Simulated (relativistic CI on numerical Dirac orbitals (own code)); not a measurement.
# Cd IV (Cd³⁺): levels and lines, part 2 of 2

The task is the spectrum of Cd³⁺: levels, purity of their labels, lifetimes and lines; further runs change one setting each. Configuration energies are shifted onto measured levels.

Calculated with an in-house relativistic CI code, version 4; Dirac-Coulomb-Breit CI, KLI orbitals optimised for each configuration. The steps go on from the part before.

## 3. Beside measured levels

Measured levels (Moore, Atomic Energy Levels, vol. III, NSRDS-NBS 35 (1971 reprint of NBS Circular 467, 1958); an old analysis), paired by configuration, J and term, in cm⁻¹ above the ground level:

```
         level  computed  measured  difference
     4d9 2D5/2         0         0          +0
     4d9 2D3/2      5574      5812        -238
  4d8 5s 4F9/2    108804    108704        +100
  4d8 5s 4F7/2    111734    111734          +0
  4d8 5s 4F5/2    114673    114758         -85
  4d8 5s 4F3/2    116081    116125         -44
  4d8 5s 2F7/2    118183    118333        -150
  4d8 5s 2G9/2    134177    133860        +317
  4d8 5s 2G7/2    134316    134010        +306
 4d8 5p 4D°5/2    177262    177252         +10
4d8 5p 4G°11/2    178700    179173        -473
 4d8 5p 4G°7/2    179210    179375        -165
 4d8 5p 4G°5/2    180802    180812         -10
 4d8 5p 4D°3/2    180787    180868         -81
 4d8 5p 4F°9/2    181272    181672        -400
 4d8 5p 4D°1/2    182569    182864        -295
 4d8 5p 4P°1/2    189251    189404        -153
 4d8 5p 2P°1/2    194647    194212        +435
 4d8 5p 2F°7/2    194465    194367         +98
 4d8 5p 2D°5/2    196901    196255        +646
 4d8 5p 4D°1/2    197195    196370        +825
 4d8 5p 2H°9/2    196686    196560        +126
```

 The first 22 of 29 pairs are shown.

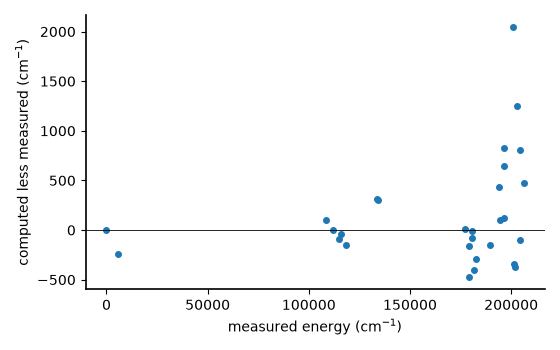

Error of the paired levels against their measured energy.

## 4. Slater integrals scaled by 0.75

Input settings:

```ini
atom Cd  Z=48  charge=3  electrons=45
nucleus A=114  rms_radius_fm=4.6087
hamiltonian dirac-coulomb  breit=on  qed=on  c_scale=1
orbitals kli  potential=per-configuration
slater_scale 0.75
correlation fit
mixing on
configurations
  [Kr] 4d9
  [Kr] 4d8 5s
  [Kr] 4d8 5p
  [Kr] 4d8 4f
  [Kr] 4d8 5d
  [Kr] 4d7 5s2
  [Kr] 4d8 6s
  [Kr] 4d8 6p
  [Kr] 4d7 4f2
  [Ar] 3d10 4s2 4p5 4d10
  [Kr] 4d7 5s 5p
  [Kr] 4d8 6d
  [Kr] 4d8 5f
  [Kr] 4d8 5g
  [Kr] 4d8 6f
  [Kr] 4d7 5p2
  [Kr] 4d7 5s 5d
  [Kr] 4d7 4f 5s
end
```

Main fields:

```text
{
  "status": "converged",
  "levels [i, E_cm, J2, conf, term, w_term, w_jj]": [
    [0, 0, 5, "4p6 4d9", "2D", 0.9955, 0.9955],
    [1, 5552.6397, 3, "4p6 4d9", "2D", 0.9954, 0.9954],
    [2, 109065.08, 9, "4p6 4d8 5s", "4F", 0.987, 0.8738],
    [3, 111867.1, 7, "4p6 4d8 5s", "4F", 0.8328, 0.5711],
    [4, 114859.44, 5, "4p6 4d8 5s", "4F", 0.9316, 0.7689],
    [5, 116125, 3, "4p6 4d8 5s", "4F", 0.8495, 0.3379],
    [6, 117674.02, 7, "4p6 4d8 5s", "2F", 0.823, 0.6748],
    [7, 120062.94, 5, "4p6 4d8 5s", "2F", 0.4424, 0.7036],
    [8, 123441.32, 5, "4p6 4d8 5s", "4P", 0.5332, 0.673],
    [9, 124359.71, 3, "4p6 4d8 5s", "4P", 0.4542, 0.5128],
    [10, 126455.39, 1, "4p6 4d8 5s", "4P", 0.9726, 0.3943],
    [11, 127462.11, 3, "4p6 4d8 5s", "4P", 0.5387, 0.6745],
    "... 388 more rows left out ..."
  ],
  "n_levels_all": 2963,
  "total_energy [Ha]": -5587.5313306,
  "configurations [conf, odd, states, E_av_cm, breit_Ha, qed_Ha, corr_Ha]": [
    ["4p6 4d9", 0, 10, 4793.59, 3.838, 2.562, -2.779],
    ["4p6 4d8 5s", 0, 90, 124004, 3.839, 2.563, -2.787],
    ["4p6 4d8 5p", 1, 270, 192808, 3.839, 2.562, -2.771],
    ["4p6 4d8 4f", 1, 630, 317855, 3.838, 2.562, -2.752],
    ["4p6 4d8 5d", 0, 450, 274683, 3.838, 2.562, -2.771],
    ["4p6 4d7 5s2", 0, 120, 279082, 3.84, 2.564, -2.766],
    ["4p6 4d8 6s", 0, 90, 282623, 3.839, 2.562, -2.771],
    ["4p6 4d8 6p", 1, 270, 306264, 3.839, 2.562, -2.769],
    ["4p6 4d7 4f2", 0, 10920, 679745, 3.838, 2.562, -2.75],
    ["4p5 4d10", 1, 6, 516778, 3.834, 2.562, -2.802],
    ["4p6 4d7 5s 5p", 1, 1440, 340106, 3.84, 2.563, -2.761],
    ["4p6 4d8 6d", 0, 450, 340097, 3.838, 2.562, -2.765],
    ["4p6 4d8 5f", 1, 630, 358516, 3.838, 2.562, -2.752],
    ["4p6 4d8 5g", 0, 810, 362254, 3.838, 2.562, -2.754],
    "... 4 more rows left out ..."
  ],
  "empirical_shift [conf, shift_cm, paired_levels]": [
    ["4p6 4d9", 0, 2],
    ["4p6 4d8 5s", -6942.4, 7],
    ["4p6 4d8 5p", -4753.8, 18],
    ["4p6 4d8 4f", -5848.1, 0],
    ["4p6 4d8 5d", -5848.1, 0],
    ["4p6 4d7 5s2", -5848.1, 0],
    ["4p6 4d8 6s", -5848.1, 0],
    ["4p6 4d8 6p", -5848.1, 0],
    ["4p6 4d7 4f2", -5848.1, 0],
    ["4p5 4d10", -5848.1, 0],
    ["4p6 4d7 5s 5p", -5848.1, 0],
    ["4p6 4d8 6d", -5848.1, 0],
    ["4p6 4d8 5f", -5848.1, 0],
    ["4p6 4d8 5g", -5848.1, 0],
    "... 4 more rows left out ..."
  ]
}
```

It took 7.7 s on 1 thread of Arm Neoverse V1, shared host.

Shifts of the excitation energies against the main run, counted from its lowest level (cm⁻¹):

```
            level  main run    shift
        4d9 2D3/2    5573.6    -21.0
     4d8 5s 4F9/2    108804   +260.6
     4d8 5s 4F7/2    111734   +133.1
     4d8 5s 4F5/2    114673   +186.8
     4d8 5s 4F3/2    116081    +43.6
     4d8 5s 2F7/2    118183   -508.7
     4d8 5s 2F5/2    121085  -1022.5
     4d8 5s 4P5/2    124460  -1018.6
4d8 5s 4P3/2 + 2D    125728  -1368.6
     4d8 5s 4P1/2    127891  -1435.3
4d8 5s 4P3/2 (ii)    128878  -1415.6
     4d8 5s 2D5/2    131113  -1314.0
```

## 5. Slater integrals scaled by 1

The settings differ from step 4 so:

```diff
@@ -4,3 +4,3 @@
 orbitals kli  potential=per-configuration
-slater_scale 0.75
+slater_scale 1
 correlation fit
```

Main fields:

```text
{
  "status": "converged",
  "levels [i, E_cm, J2, conf, term, w_term, w_jj]": [
    [0, 0, 5, "4p6 4d9", "2D", 0.9928, 0.9928],
    [1, 5604.947, 3, "4p6 4d9", "2D", 0.9927, 0.9927],
    [2, 108187.44, 9, "4p6 4d8 5s", "4F", 0.9901, 0.8585],
    [3, 111256.87, 7, "4p6 4d8 5s", "4F", 0.9078, 0.5332],
    [4, 114141.89, 5, "4p6 4d8 5s", "4F", 0.9573, 0.7749],
    [5, 115697.9, 3, "4p6 4d8 5s", "4F", 0.9228, 0.4325],
    [6, 118760.1, 7, "4p6 4d8 5s", "2F", 0.8985, 0.5828],
    [7, 122265.3, 5, "4p6 4d8 5s", "2F", 0.6517, 0.5232],
    [8, 125866.9, 5, "4p6 4d8 5s", "4P", 0.642, 0.4923],
    [9, 127584.69, 3, "4p6 4d8 5s", "4P", 0.5051, 0.5428],
    [10, 129780.94, 1, "4p6 4d8 5s", "4P", 0.9809, 0.3544],
    [11, 130771.54, 3, "4p6 4d8 5s", "4P", 0.4878, 0.6229],
    "... 388 more rows left out ..."
  ],
  "n_levels_all": 2963,
  "total_energy [Ha]": -5587.5393775,
  "configurations [conf, odd, states, E_av_cm, breit_Ha, qed_Ha, corr_Ha]": [
    ["4p6 4d9", 0, 10, 6559.68, 3.838, 2.562, -2.779],
    ["4p6 4d8 5s", 0, 90, 126829, 3.839, 2.563, -2.782],
    ["4p6 4d8 5p", 1, 270, 193096, 3.839, 2.562, -2.778],
    ["4p6 4d8 4f", 1, 630, 319412, 3.838, 2.562, -2.753],
    ["4p6 4d8 5d", 0, 450, 276240, 3.838, 2.562, -2.772],
    ["4p6 4d7 5s2", 0, 120, 280639, 3.84, 2.564, -2.767],
    ["4p6 4d8 6s", 0, 90, 284180, 3.839, 2.562, -2.772],
    ["4p6 4d8 6p", 1, 270, 307821, 3.839, 2.562, -2.77],
    ["4p6 4d7 4f2", 0, 10920, 681302, 3.838, 2.562, -2.751],
    ["4p5 4d10", 1, 6, 518335, 3.834, 2.562, -2.803],
    ["4p6 4d7 5s 5p", 1, 1440, 341663, 3.84, 2.563, -2.762],
    ["4p6 4d8 6d", 0, 450, 341654, 3.838, 2.562, -2.766],
    ["4p6 4d8 5f", 1, 630, 360073, 3.838, 2.562, -2.753],
    ["4p6 4d8 5g", 0, 810, 363811, 3.838, 2.562, -2.755],
    "... 4 more rows left out ..."
  ],
  "empirical_shift [conf, shift_cm, paired_levels]": [
    ["4p6 4d9", 0, 2],
    ["4p6 4d8 5s", -5883.4, 8],
    ["4p6 4d8 5p", -6231.1, 21],
    ["4p6 4d8 4f", -6057.2, 0],
    ["4p6 4d8 5d", -6057.2, 0],
    ["4p6 4d7 5s2", -6057.2, 0],
    ["4p6 4d8 6s", -6057.2, 0],
    ["4p6 4d8 6p", -6057.2, 0],
    ["4p6 4d7 4f2", -6057.2, 0],
    ["4p5 4d10", -6057.2, 0],
    ["4p6 4d7 5s 5p", -6057.2, 0],
    ["4p6 4d8 6d", -6057.2, 0],
    ["4p6 4d8 5f", -6057.2, 0],
    ["4p6 4d8 5g", -6057.2, 0],
    "... 4 more rows left out ..."
  ]
}
```

It took 10 s on 1 thread of Arm Neoverse V1, shared host.

How the levels moved (cm⁻¹, from the main run's lowest level):

```
            level  main run    shift
        4d9 2D3/2    5573.6    +31.3
     4d8 5s 4F9/2    108804   -617.1
     4d8 5s 4F7/2    111734   -477.1
     4d8 5s 4F5/2    114673   -530.7
     4d8 5s 4F3/2    116081   -383.5
     4d8 5s 2F7/2    118183   +577.3
     4d8 5s 2F5/2    121085  +1179.9
     4d8 5s 4P5/2    124460  +1407.0
4d8 5s 4P3/2 + 2D    125728  +1856.3
     4d8 5s 4P1/2    127891  +1890.2
4d8 5s 4P3/2 (ii)    128878  +1893.8
     4d8 5s 2D5/2    131113  +1783.1
```

## 6. What each setting moved

This closing draws on all 2 parts.

| run | time | mean size of shift, levels followed (cm⁻¹) | lowest level | mean error to measured (cm⁻¹) |
| --- | --- | --- | --- | --- |
| main run | 5.2 s | 0 | 4d9 2D5/2 | 370 |
| Slater integrals scaled by 0.75 | 7.7 s | 727 | 4d9 2D5/2 | - |
| Slater integrals scaled by 1 | 10 s | 1052 | 4d9 2D5/2 | - |

## 7. Outcome

| quantity | value |
| --- | --- |
| lowest level | 4d9 2D5/2 |
| first excitation | 4d9 2D3/2, 5573.6 cm⁻¹ |
| lowest level of the other parity | 4d8 5p 4D°7/2, 172579 cm⁻¹ |
| levels in the model | 2963 |
| fastest E1 line (by rate) to the lowest level among the lowest 400 of 2963 levels | 30.45 nm, from 4d8 4f 2D°5/2 (iii) |
| mean error of paired levels | 370 cm⁻¹ over 28 |

In words: 4d9 2D5/2 comes out lowest; its LS label holds 99 % and its jj label 99 %; over the low levels the means are 82 and 69 %, so LS coupling describes them better. Of the changes tried, the run «Slater integrals scaled by 1» moves the low levels most, by 1052 cm⁻¹ on average. The configurations are shifted onto measured levels, so the match to them is no test; configurations with no paired level borrow a shift and can be far off. Lifetimes count radiative decay inside the model alone.
